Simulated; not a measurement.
## Molecular dynamics, with input and output: LiAl₁₆O₂₄ (charge +1) (part 1 of 4)

LiAl₁₆O₂₄ (defect cell, 41 atoms in the cell, total charge +1), computed with DFT PBE-D3(BJ), scalar-relativistic, plane waves, PAW, PAW set soft_1, no spin polarisation.

The structure derives from an entry of the Crystallography Open Database. It belongs to a series of runs on one base structure; here: dynamics from the last frame of the run before.

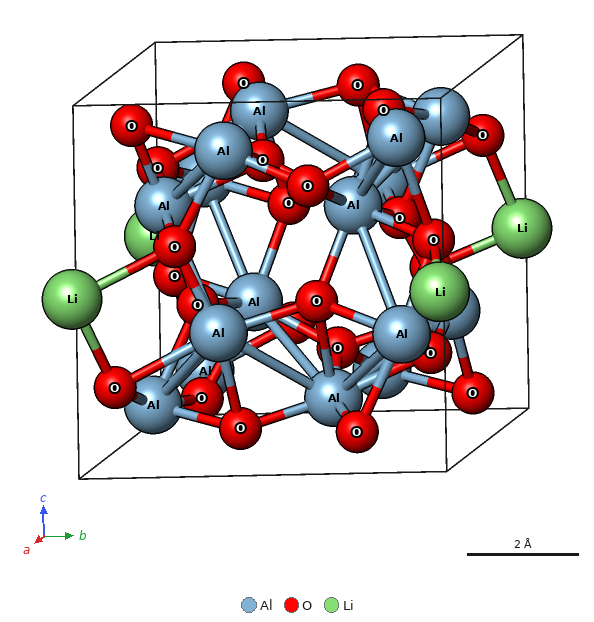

Figure 1. The structure as given in the input (ball-and-stick view of the cell of the calculation, seen slightly off an axis). An atom can appear more than once, as a periodic image.

## Input file
```yaml
accuracy: low
crystal:
  lattice:
    - [-4.7474, -2.740913, 4.318067]
    - [4.7474, -2.740913, 4.318067]
    - [0.0, 5.481825, 4.318067]
  atoms:
    - { symbol: Al, position: [0.34608397, 0.33488615, 0.35690022] }
    - { symbol: Al, position: [0.15215923, 0.15546047, 0.14375055] }
    - { symbol: Al, position: [0.63420685, 0.67474383, 0.65788991] }
    - { symbol: Al, position: [0.84964507, 0.84312451, 0.87201811] }
    - { symbol: O, position: [0.5978925, 0.42350084, 0.77662187] }
    - { symbol: O, position: [0.75453708, 0.59853946, 0.4222721] }
    - { symbol: O, position: [0.39101313, 0.74585731, 0.58190098] }
    - { symbol: O, position: [0.39315641, 0.57289786, 0.23697789] }
    - { symbol: O, position: [0.25543154, 0.41469675, 0.60355216] }
    - { symbol: O, position: [0.59625332, 0.23948336, 0.39380302] }
    - { symbol: Al, position: [0.8458551, 0.84885645, 0.34448714] }
    - { symbol: Al, position: [0.63295378, 0.61270913, 0.14370274] }
    - { symbol: Al, position: [0.16136559, 0.16278031, 0.66055827] }
    - { symbol: Al, position: [0.3536819, 0.36042594, 0.86917405] }
    - { symbol: O, position: [0.08706633, 0.90664515, 0.74704809] }
    - { symbol: O, position: [0.23850106, 0.09643644, 0.41405504] }
    - { symbol: O, position: [0.88053577, 0.24334198, 0.59744769] }
    - { symbol: O, position: [0.90954455, 0.08191898, 0.2283457] }
    - { symbol: O, position: [0.74431937, 0.91698503, 0.57850569] }
    - { symbol: O, position: [0.10376007, 0.76359566, 0.40067376] }
    - { symbol: Al, position: [0.8530409, 0.37381108, 0.84713028] }
    - { symbol: Al, position: [0.65276895, 0.16365778, 0.67016072] }
    - { symbol: Al, position: [0.14174791, 0.63404931, 0.13425512] }
    - { symbol: Al, position: [0.35345814, 0.87257785, 0.3242883] }
    - { symbol: O, position: [0.10525016, 0.38762233, 0.25839255] }
    - { symbol: O, position: [0.25502633, 0.60801512, 0.91649432] }
    - { symbol: O, position: [0.88581813, 0.73280915, 0.09272771] }
    - { symbol: O, position: [0.91071727, 0.61508262, 0.75781715] }
    - { symbol: O, position: [0.76199855, 0.38755282, 0.08749339] }
    - { symbol: O, position: [0.09717032, 0.2609136, 0.90237153] }
    - { symbol: Al, position: [0.36266719, 0.85551873, 0.84580172] }
    - { symbol: Al, position: [0.16584473, 0.64941741, 0.64259582] }
    - { symbol: Al, position: [0.66512339, 0.12889724, 0.13925221] }
    - { symbol: Al, position: [0.84682321, 0.35100156, 0.35848505] }
    - { symbol: O, position: [0.59580105, 0.87036338, 0.25260767] }
    - { symbol: O, position: [0.74495914, 0.10100719, 0.90161128] }
    - { symbol: O, position: [0.42843277, 0.20915787, 0.11475329] }
    - { symbol: O, position: [0.40485076, 0.09375539, 0.73123606] }
    - { symbol: O, position: [0.25702341, 0.90672072, 0.08613103] }
    - { symbol: O, position: [0.60666551, 0.75611694, 0.90739625] }
    - { symbol: Li, position: [0.00630092, 0.99044669, 0.48274596] }
total_charge: 1
basis:
  ecutwfc: 420.0
kpoints:
  mp_grid: { grid: [1, 1, 1] }
hamiltonian:
  xc: pbe
  dispersion: d3bj
  pseudopotentials: { kind: paw, paw: { folder: soft_1 } }
scf:
  occupations: { method: fermi_dirac, width: 0.02 }
  lower_state_search: "off"
md:
  timestep: 1.5
  n_steps: 300
  ensemble: nvt_nose_hoover
  temperature: 1680.0
  initial_velocities: maxwell_boltzmann
  seed: 367958
  nose_hoover: { tau: 50.0, chain_length: 3 }
```

Hardware: 1 thread of Arm Neoverse V1, 24 GiB of memory available, shared host.

Run as:
```bash
dft run input.yaml --threads 1 --pin off --max-ram 3072MiB --backend cpu --events-out ev --progress --plain --runs-dir out
```

## Log
```
Warning: md: disabling space-group detection — thermal motion breaks the input geometry's symmetry, so no spatial operation reduces the k-mesh or symmetrises the density; time reversal is kept, so that k and −k are solved as one point where they differ and the mesh holds both, and exact exchange and, on two spinor components, a DFT+U term hold to it where the run has them: on two components no moment then forms, and a state that bears one, which a typed moment (crystal.atoms[].spin; refused beside efield: under a hybrid functional) reaches, can lie lower, under hf by electronvolts; crystal.symmetry.detect: false (a key that needs symmetry detection or time reversal refuses this as the deck is read) with time_reversal: false beside it drops time reversal too
Engine: dft, aarch64-unknown-linux-gnu
Pseudopotentials: kind: paw
Pseudopotential: Al, paw, valence charge 3, recommended cutoff 420 eV (normal), [file]
Pseudopotential: O, paw, valence charge 6, recommended cutoff 420 eV (normal), [file]
Pseudopotential: Li, paw, valence charge 3, recommended cutoff 420 eV (normal), [file]
Functional definition: PBE
  parameter kappa = 0.804
  parameter beta = 0.06672455060314922
  exchange = pbe_x(kappa = kappa, mu = beta*pi^2/3)
  correlation = pbe_c(beta = beta)
Crystal: 41 atoms, lattice volume = 337.126 Å³
Basis set: ecut = 420 eV, 6627 PW (Γ), exchange–correlation on 96×96×96 points (8 copies of the dense FFT grid, shifted against one another)
Bands: 138, of which v1, the nominal top of the filled ones, is band 97 counted from 1 (96 counted from 0)
Symmetry: 1 space group operations
k-points: 1
Non-local potential: Al, projectors of the file, l = 0: 2, l = 1: 2, l = 2: 1
Non-local potential: O, projectors of the file, l = 0: 2, l = 1: 2, l = 2: 1
Non-local potential: Li, projectors of the file, l = 0: 3, l = 1: 2, l = 2: 1
PAW form: soft (Blöchl's): semilocal exchange-correlation on the pseudo side does not see the compensation charge
PAW one-centre angular grid: Al, 110 points (default); XC on 64 Gauss nodes
PAW one-centre angular grid: O, 110 points (default); XC on 64 Gauss nodes
PAW one-centre angular grid: Li, 110 points (default); XC on 96 Gauss nodes
Initial density: superposition of atomic densities (chi_scale 0.1, normalization cell, long waves kept (reshape's long-wave potential 0.12 eV rms))
Initial wavefunctions: pseudopotential atomic-orbital guess
Functional: x = pbe(κ = 0.804, μ = 0.2195149727645171), c = pbe(β = 0.06672455060314922)
SCF iter   1: F=—  HF=-22516.915755 eV  |F-HF|=—  |Δ(HF+E_count)|=         —  Δρ=1.46e-1  dr2=6.77e1  ethr=3.10e-3  ⟨swp⟩=6.0  Hψ=630  notcnv=0  defer=28
preconditioner: auto → Resta (q_TF=auto, 2.488 Å⁻¹)  ε∞=3.3  [insulator: Δε(μ)=6.644 eV  Ē_g=18.434 eV  σ=0.020 eV  W_gap=1.00  n_scr=86 (ndim 8)  ℏωp=28.0 eV  f_vac=0.000  D(μ)=0.00/eV (n_scr^D=0)  ε∞_Penn≈3.3]
SCF iter   2: F=—  HF=-22498.258736 eV  |F-HF|=—  |Δ(HF+E_count)|=    1.87e1  Δρ=4.54e-2  dr2=4.33e0  ethr=3.10e-3  ⟨swp⟩=3.0  Hψ=269  notcnv=0  defer=34
SCF iter   3: F=—  HF=-22497.445834 eV  |F-HF|=—  |Δ(HF+E_count)|=   8.13e-1  Δρ=2.32e-2  dr2=1.20e0  ethr=2.23e-3  ⟨swp⟩=4.0  Hψ=114  notcnv=0  defer=34
SCF iter   4: F=—  HF=-22497.333943 eV  |F-HF|=—  |Δ(HF+E_count)|=   1.12e-1  Δρ=2.49e-3  dr2=1.34e-2  ethr=6.18e-4  ⟨swp⟩=3.0  Hψ=241  notcnv=0  defer=37
SCF iter   5: F=—  HF=-22497.340560 eV  |F-HF|=—  |Δ(HF+E_count)|=   6.62e-3  Δρ=1.54e-3  dr2=5.62e-3  ethr=6.91e-6  ⟨swp⟩=2.0  Hψ=200  notcnv=0  defer=37
SCF iter   6: F=—  HF=-22497.340184 eV  |F-HF|=—  |Δ(HF+E_count)|=   3.77e-4  Δρ=2.97e-4  dr2=2.64e-4  ethr=2.90e-6  ⟨swp⟩=3.0  Hψ=183  notcnv=0  defer=37
SCF iter   7: F=—  HF=-22497.340318 eV  |F-HF|=—  |Δ(HF+E_count)|=   1.34e-4  Δρ=1.08e-4  dr2=3.55e-5  ethr=1.36e-7  ⟨swp⟩=2.0  Hψ=197  notcnv=0  defer=37
SCF iter   8: F=—  HF=-22497.340453 eV  |F-HF|=—  |Δ(HF+E_count)|=   1.35e-4  Δρ=6.24e-5  dr2=9.52e-6  ethr=1.83e-8  ⟨swp⟩=2.0  Hψ=234  notcnv=0  defer=37
SCF iter   9: F=—  HF=-22497.340452 eV  |F-HF|=—  |Δ(HF+E_count)|=   1.09e-6  Δρ=1.21e-5  dr2=3.20e-7  ethr=4.91e-9  ⟨swp⟩=2.0  Hψ=196  notcnv=0  defer=37
SCF iter  10: F=-22497.340452 eV  HF=-22497.340452 eV  |F-HF|=1.40e-9  |Δ(HF+E_count)|=   1.70e-7  Δρ=2.85e-6  dr2=2.07e-8  ethr=2.11e-11  ⟨swp⟩=5.0  Hψ=424  notcnv=0
SCF 1 converged in 10 iterations: F = -22497.340452 eV  dr2 = 2.07e-8
  greatest PAW one-centre occupation: 1.000 electrons in one spin orbital (limit 2), on the Li atom at site 40 (counted from 0), in its partial waves of l = 0
md step     0: t =     0.00 fs  T =  1680.0 K  F+E_penalty+E_count = -22497.34045207 eV  E_kin = 8.686272 eV  conserved = -22488.65418014 eV  (10 SCF iters)
Initial density: handed on by an earlier stage of this run
Initial wavefunctions: those handed on with the density
iter 1 solved again at ethr=6.22e-5 eV; its pass at ethr=3.10e-3 eV (dr2=1.21e-1 eV) is discarded
SCF iter   1: F=—  HF=-22497.233052 eV  |F-HF|=—  |Δ(HF+E_count)|=         —  Δρ=5.99e-3  dr2=1.28e-1  ethr=6.22e-5  ⟨swp⟩=8.0  Hψ=710  notcnv=0
preconditioner: auto → Resta (q_TF=auto, 2.488 Å⁻¹)  ε∞=3.6  [insulator: Δε(μ)=5.497 eV  Ē_g=17.432 eV  σ=0.020 eV  W_gap=1.00  n_scr=86 (ndim 8)  ℏωp=28.0 eV  f_vac=0.000  D(μ)=0.00/eV (n_scr^D=0)  ε∞_Penn≈3.6]
SCF iter   2: F=—  HF=-22497.193775 eV  |F-HF|=—  |Δ(HF+E_count)|=   3.93e-2  Δρ=2.83e-3  dr2=2.96e-2  ethr=6.22e-5  ⟨swp⟩=4.0  Hψ=256  notcnv=0
SCF iter   3: F=—  HF=-22497.183645 eV  |F-HF|=—  |Δ(HF+E_count)|=   1.01e-2  Δρ=8.20e-4  dr2=1.67e-3  ethr=1.53e-5  ⟨swp⟩=2.0  Hψ=234  notcnv=0  defer=37
SCF iter   4: F=—  HF=-22497.183317 eV  |F-HF|=—  |Δ(HF+E_count)|=   3.28e-4  Δρ=2.64e-4  dr2=1.51e-4  ethr=8.59e-7  ⟨swp⟩=2.0  Hψ=185  notcnv=0  defer=37
SCF iter   5: F=—  HF=-22497.183315 eV  |F-HF|=—  |Δ(HF+E_count)|=   1.99e-6  Δρ=5.99e-5  dr2=8.78e-6  ethr=7.78e-8  ⟨swp⟩=2.0  Hψ=152  notcnv=0  defer=37
SCF iter   6: F=—  HF=-22497.183246 eV  |F-HF|=—  |Δ(HF+E_count)|=   6.97e-5  Δρ=2.14e-5  dr2=1.03e-6  ethr=4.53e-9  ⟨swp⟩=2.0  Hψ=197  notcnv=0  defer=37
SCF iter   7: F=—  HF=-22497.183246 eV  |F-HF|=—  |Δ(HF+E_count)|=   1.79e-7  Δρ=4.88e-6  dr2=6.66e-8  ethr=5.29e-10  ⟨swp⟩=2.0  Hψ=175  notcnv=0  defer=37
SCF iter   8: F=-22497.183246 eV  HF=-22497.183246 eV  |F-HF|=1.13e-8  |Δ(HF+E_count)|=   2.76e-8  Δρ=2.69e-6  dr2=1.73e-8  ethr=2.11e-11  ⟨swp⟩=4.0  Hψ=407  notcnv=0
SCF 2 converged in 8 iterations: F = -22497.183246 eV  dr2 = 1.73e-8
md step     1: t =     1.50 fs  T =  1650.3 K  F+E_penalty+E_count = -22497.18324585 eV  E_kin = 8.532774 eV  conserved = -22488.65050589 eV  (8 SCF iters)
[... from here on the SCF iterations and repeated set-up lines of each step are left out, up to the last step ...]
md step     2: t =     3.00 fs  T =  1590.3 K  F+E_penalty+E_count = -22496.86646021 eV  E_kin = 8.222550 eV  conserved = -22488.64427603 eV  (8 SCF iters)
md step     3: t =     4.50 fs  T =  1518.1 K  F+E_penalty+E_count = -22496.48547822 eV  E_kin = 7.849386 eV  conserved = -22488.63755888 eV  (8 SCF iters)
md step     4: t =     6.00 fs  T =  1453.1 K  F+E_penalty+E_count = -22496.14213722 eV  E_kin = 7.513351 eV  conserved = -22488.63263153 eV  (7 SCF iters)
md step     5: t =     7.50 fs  T =  1409.4 K  F+E_penalty+E_count = -22495.91025164 eV  E_kin = 7.287298 eV  conserved = -22488.63088076 eV  (5 SCF iters)
md step     6: t =     9.00 fs  T =  1391.9 K  F+E_penalty+E_count = -22495.81470652 eV  E_kin = 7.196573 eV  conserved = -22488.63215622 eV  (4 SCF iters)
md step     7: t =    10.50 fs  T =  1396.5 K  F+E_penalty+E_count = -22495.83327283 eV  E_kin = 7.220513 eV  conserved = -22488.63509865 eV  (4 SCF iters)
md step     8: t =    12.00 fs  T =  1414.1 K  F+E_penalty+E_count = -22495.91651845 eV  E_kin = 7.311397 eV  conserved = -22488.63809843 eV  (4 SCF iters)
md step     9: t =    13.50 fs  T =  1434.7 K  F+E_penalty+E_count = -22496.01212097 eV  E_kin = 7.417960 eV  conserved = -22488.64010343 eV  (4 SCF iters)
md step    10: t =    15.00 fs  T =  1450.9 K  F+E_penalty+E_count = -22496.08158442 eV  E_kin = 7.501902 eV  conserved = -22488.64083580 eV  (8 SCF iters)
md step    11: t =    16.50 fs  T =  1459.0 K  F+E_penalty+E_count = -22496.10565928 eV  E_kin = 7.543609 eV  conserved = -22488.64054245 eV  (4 SCF iters)
md step    12: t =    18.00 fs  T =  1458.3 K  F+E_penalty+E_count = -22496.08165482 eV  E_kin = 7.539850 eV  conserved = -22488.63965104 eV  (4 SCF iters)
md step    13: t =    19.50 fs  T =  1450.2 K  F+E_penalty+E_count = -22496.01755429 eV  E_kin = 7.498156 eV  conserved = -22488.63854697 eV  (4 SCF iters)
md step    14: t =    21.00 fs  T =  1437.2 K  F+E_penalty+E_count = -22495.92626100 eV  E_kin = 7.431154 eV  conserved = -22488.63749710 eV  (4 SCF iters)
md step    15: t =    22.50 fs  T =  1422.0 K  F+E_penalty+E_count = -22495.82149201 eV  E_kin = 7.352501 eV  conserved = -22488.63661051 eV  (4 SCF iters)
md step    16: t =    24.00 fs  T =  1407.0 K  F+E_penalty+E_count = -22495.71589785 eV  E_kin = 7.275010 eV  conserved = -22488.63582601 eV  (4 SCF iters)
md step    17: t =    25.50 fs  T =  1394.7 K  F+E_penalty+E_count = -22495.62146525 eV  E_kin = 7.210975 eV  conserved = -22488.63497659 eV  (4 SCF iters)
md step    18: t =    27.00 fs  T =  1387.5 K  F+E_penalty+E_count = -22495.55137641 eV  E_kin = 7.173898 eV  conserved = -22488.63393135 eV  (4 SCF iters)
md step    19: t =    28.50 fs  T =  1388.6 K  F+E_penalty+E_count = -22495.52117116 eV  E_kin = 7.179434 eV  conserved = -22488.63281273 eV  (4 SCF iters)
md step    20: t =    30.00 fs  T =  1400.8 K  F+E_penalty+E_count = -22495.54623670 eV  E_kin = 7.242755 eV  conserved = -22488.63212919 eV  (8 SCF iters)
md step    21: t =    31.50 fs  T =  1425.6 K  F+E_penalty+E_count = -22495.63421469 eV  E_kin = 7.371155 eV  conserved = -22488.63255614 eV  (4 SCF iters)
md step    22: t =    33.00 fs  T =  1461.2 K  F+E_penalty+E_count = -22495.77553539 eV  E_kin = 7.555055 eV  conserved = -22488.63439105 eV  (4 SCF iters)
md step    23: t =    34.50 fs  T =  1501.7 K  F+E_penalty+E_count = -22495.93967540 eV  E_kin = 7.764576 eV  conserved = -22488.63711435 eV  (4 SCF iters)
md step    24: t =    36.00 fs  T =  1539.0 K  F+E_penalty+E_count = -22496.08303423 eV  E_kin = 7.957155 eV  conserved = -22488.63955162 eV  (4 SCF iters)
md step    25: t =    37.50 fs  T =  1565.5 K  F+E_penalty+E_count = -22496.16610721 eV  E_kin = 8.094013 eV  conserved = -22488.64055902 eV  (4 SCF iters)
md step    26: t =    39.00 fs  T =  1577.5 K  F+E_penalty+E_count = -22496.17034289 eV  E_kin = 8.156478 eV  conserved = -22488.63967460 eV  (4 SCF iters)
md step    27: t =    40.50 fs  T =  1576.8 K  F+E_penalty+E_count = -22496.10512305 eV  E_kin = 8.152912 eV  conserved = -22488.63735519 eV  (4 SCF iters)
md step    28: t =    42.00 fs  T =  1569.0 K  F+E_penalty+E_count = -22496.00118648 eV  E_kin = 8.112537 eV  conserved = -22488.63474910 eV  (4 SCF iters)
md step    29: t =    43.50 fs  T =  1560.6 K  F+E_penalty+E_count = -22495.89364768 eV  E_kin = 8.069062 eV  conserved = -22488.63315548 eV  (4 SCF iters)
md step    30: t =    45.00 fs  T =  1555.4 K  F+E_penalty+E_count = -22495.80277184 eV  E_kin = 8.042057 eV  conserved = -22488.63336192 eV  (8 SCF iters)
md step    31: t =    46.50 fs  T =  1552.2 K  F+E_penalty+E_count = -22495.72236837 eV  E_kin = 8.025616 eV  conserved = -22488.63520302 eV  (4 SCF iters)
md step    32: t =    48.00 fs  T =  1545.4 K  F+E_penalty+E_count = -22495.62225085 eV  E_kin = 7.990543 eV  conserved = -22488.63764787 eV  (4 SCF iters)
md step    33: t =    49.50 fs  T =  1527.7 K  F+E_penalty+E_count = -22495.46360097 eV  E_kin = 7.899047 eV  conserved = -22488.63935233 eV  (4 SCF iters)
md step    34: t =    51.00 fs  T =  1494.0 K  F+E_penalty+E_count = -22495.21934720 eV  E_kin = 7.724542 eV  conserved = -22488.63927916 eV  (4 SCF iters)
md step    35: t =    52.50 fs  T =  1444.3 K  F+E_penalty+E_count = -22494.89012431 eV  E_kin = 7.467356 eV  conserved = -22488.63711483 eV  (4 SCF iters)
md step    36: t =    54.00 fs  T =  1384.8 K  F+E_penalty+E_count = -22494.50922486 eV  E_kin = 7.159765 eV  conserved = -22488.63342972 eV  (4 SCF iters)
md step    37: t =    55.50 fs  T =  1326.3 K  F+E_penalty+E_count = -22494.13398724 eV  E_kin = 6.857709 eV  conserved = -22488.62956100 eV  (4 SCF iters)
md step    38: t =    57.00 fs  T =  1280.6 K  F+E_penalty+E_count = -22493.82554385 eV  E_kin = 6.621181 eV  conserved = -22488.62708846 eV  (4 SCF iters)
md step    39: t =    58.50 fs  T =  1255.5 K  F+E_penalty+E_count = -22493.62515791 eV  E_kin = 6.491462 eV  conserved = -22488.62686824 eV  (4 SCF iters)
md step    40: t =    60.00 fs  T =  1253.1 K  F+E_penalty+E_count = -22493.54128876 eV  E_kin = 6.478773 eV  conserved = -22488.62822559 eV  (8 SCF iters)
md step    41: t =    61.50 fs  T =  1270.8 K  F+E_penalty+E_count = -22493.55848018 eV  E_kin = 6.570547 eV  conserved = -22488.62929206 eV  (4 SCF iters)
md step    42: t =    63.00 fs  T =  1306.5 K  F+E_penalty+E_count = -22493.66281487 eV  E_kin = 6.755106 eV  conserved = -22488.62865028 eV  (4 SCF iters)
md step    43: t =    64.50 fs  T =  1361.4 K  F+E_penalty+E_count = -22493.86091541 eV  E_kin = 7.039115 eV  conserved = -22488.62694459 eV  (4 SCF iters)
md step    44: t =    66.00 fs  T =  1438.7 K  F+E_penalty+E_count = -22494.17049917 eV  E_kin = 7.438504 eV  conserved = -22488.62662226 eV  (4 SCF iters)
md step    45: t =    67.50 fs  T =  1537.1 K  F+E_penalty+E_count = -22494.58687198 eV  E_kin = 7.947299 eV  conserved = -22488.62942030 eV  (4 SCF iters)
md step    46: t =    69.00 fs  T =  1647.1 K  F+E_penalty+E_count = -22495.05976260 eV  E_kin = 8.516137 eV  conserved = -22488.63419906 eV  (5 SCF iters)
md step    47: t =    70.50 fs  T =  1753.6 K  F+E_penalty+E_count = -22495.50955548 eV  E_kin = 9.067048 eV  conserved = -22488.63796861 eV  (4 SCF iters)
md step    48: t =    72.00 fs  T =  1843.8 K  F+E_penalty+E_count = -22495.86960642 eV  E_kin = 9.532970 eV  conserved = -22488.63878994 eV  (4 SCF iters)
md step    49: t =    73.50 fs  T =  1912.0 K  F+E_penalty+E_count = -22496.11507272 eV  E_kin = 9.885733 eV  conserved = -22488.63721230 eV  (4 SCF iters)
md step    50: t =    75.00 fs  T =  1959.6 K  F+E_penalty+E_count = -22496.25702546 eV  E_kin = 10.131780 eV  conserved = -22488.63533248 eV  (8 SCF iters, 3 dispersion substeps)
md step    51: t =    76.50 fs  T =  1989.4 K  F+E_penalty+E_count = -22496.31376793 eV  E_kin = 10.285780 eV  conserved = -22488.63483478 eV  (5 SCF iters, 3 dispersion substeps)
md step    52: t =    78.00 fs  T =  2001.4 K  F+E_penalty+E_count = -22496.28682638 eV  E_kin = 10.347897 eV  conserved = -22488.63568918 eV  (4 SCF iters, 3 dispersion substeps)
md step    53: t =    79.50 fs  T =  1992.7 K  F+E_penalty+E_count = -22496.16050846 eV  E_kin = 10.302982 eV  conserved = -22488.63639569 eV  (4 SCF iters, 3 dispersion substeps)
md step    54: t =    81.00 fs  T =  1961.1 K  F+E_penalty+E_count = -22495.92231509 eV  E_kin = 10.139620 eV  conserved = -22488.63533889 eV  (5 SCF iters, 3 dispersion substeps)
md step    55: t =    82.50 fs  T =  1909.3 K  F+E_penalty+E_count = -22495.58570044 eV  E_kin = 9.871786 eV  conserved = -22488.63198780 eV  (4 SCF iters, 3 dispersion substeps)
md step    56: t =    84.00 fs  T =  1846.4 K  F+E_penalty+E_count = -22495.19789843 eV  E_kin = 9.546477 eV  conserved = -22488.62715448 eV  (4 SCF iters, 3 dispersion substeps)
md step    57: t =    85.50 fs  T =  1785.6 K  F+E_penalty+E_count = -22494.82823359 eV  E_kin = 9.232454 eV  conserved = -22488.62246455 eV  (4 SCF iters, 3 dispersion substeps)
md step    58: t =    87.00 fs  T =  1740.0 K  F+E_penalty+E_count = -22494.54402253 eV  E_kin = 8.996714 eV  conserved = -22488.61955463 eV  (4 SCF iters, 3 dispersion substeps)
md step    59: t =    88.50 fs  T =  1717.5 K  F+E_penalty+E_count = -22494.38591540 eV  E_kin = 8.880207 eV  conserved = -22488.61940809 eV  (4 SCF iters, 3 dispersion substeps)
md step    60: t =    90.00 fs  T =  1718.0 K  F+E_penalty+E_count = -22494.35276218 eV  E_kin = 8.882750 eV  conserved = -22488.62206723 eV  (8 SCF iters, 3 dispersion substeps)
md step    61: t =    91.50 fs  T =  1733.3 K  F+E_penalty+E_count = -22494.40055069 eV  E_kin = 8.961711 eV  conserved = -22488.62674055 eV  (5 SCF iters, 3 dispersion substeps)
md step    62: t =    93.00 fs  T =  1749.1 K  F+E_penalty+E_count = -22494.45445296 eV  E_kin = 9.043792 eV  conserved = -22488.63205418 eV  (4 SCF iters, 3 dispersion substeps)
md step    63: t =    94.50 fs  T =  1749.7 K  F+E_penalty+E_count = -22494.43037885 eV  E_kin = 9.046475 eV  conserved = -22488.63629709 eV  (4 SCF iters, 3 dispersion substeps)
```

Cost: the PBE-D3(BJ) dynamics run behind this (41 atoms in its input) took 15 min of wall time on one thread of Arm Neoverse V1. The machine was shared, so the time is rough. The program was a development build.
